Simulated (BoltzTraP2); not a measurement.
# CuI: the thermopower peaks and the band gap

CuI (space group P6₃mc, No. 186), with a = 4.131 Å and c = 6.812 Å. Bands from the unnamed code with LDA, interpolated and summed by BoltzTraP2 with a constant relaxation time.

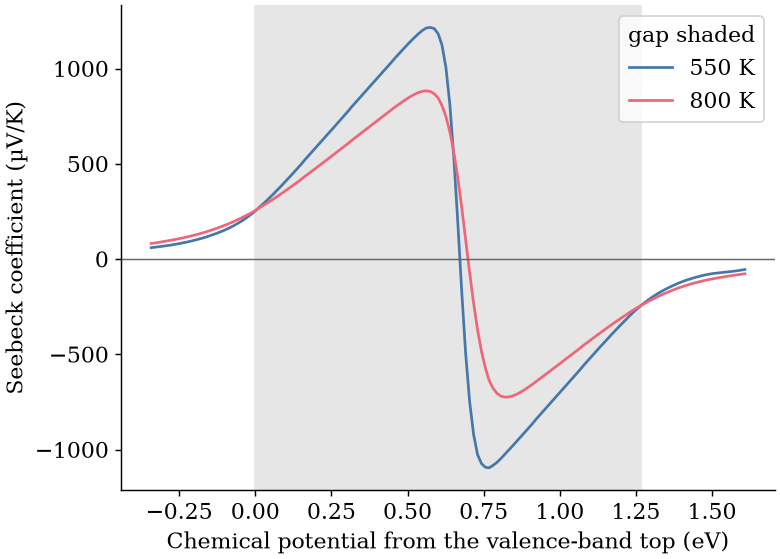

At 550 K S reaches 1216 µV/K on the hole side of the gap and −1096 µV/K on the electron side. It passes through zero at 0.67 eV, where the parts of holes and electrons cancel, close to the middle of the gap. The rule of Goldsmid and Sharp, E_g ≈ 2e|S|T at the largest |S|, gives 1.34 eV; the gap of these bands is 1.27 eV. LDA tends to make gaps too small, and the peaks with them. Spin–orbit coupling is left out; it would split the bands at the edges, which can change the curves for holes most. CuI normally takes another structure (F4̄3m).

Unless a measurement is named, the values are calculated.

Measured cost of this study's runs, whether or not they are used above (LDA, CuI, 4 atoms), all on 2 threads of Intel Xeon Platinum 8488C (Sapphire Rapids), shared host:

| program | run | k-mesh | cutoff | dense mesh | wall time |
| --- | --- | --- | --- | --- | --- |
| unnamed code | cell relaxation | 9×9×4 | 420 eV | – | 20 s |
| unnamed code | SCF, dense-mesh levels and bands, from a saved state | 9×9×4 | 420 eV | 18×18×10 | 34 s |
| BoltzTraP2 | BoltzTraP2 interpolation and integration | – | – | 18×18×10 | 4.1 s |
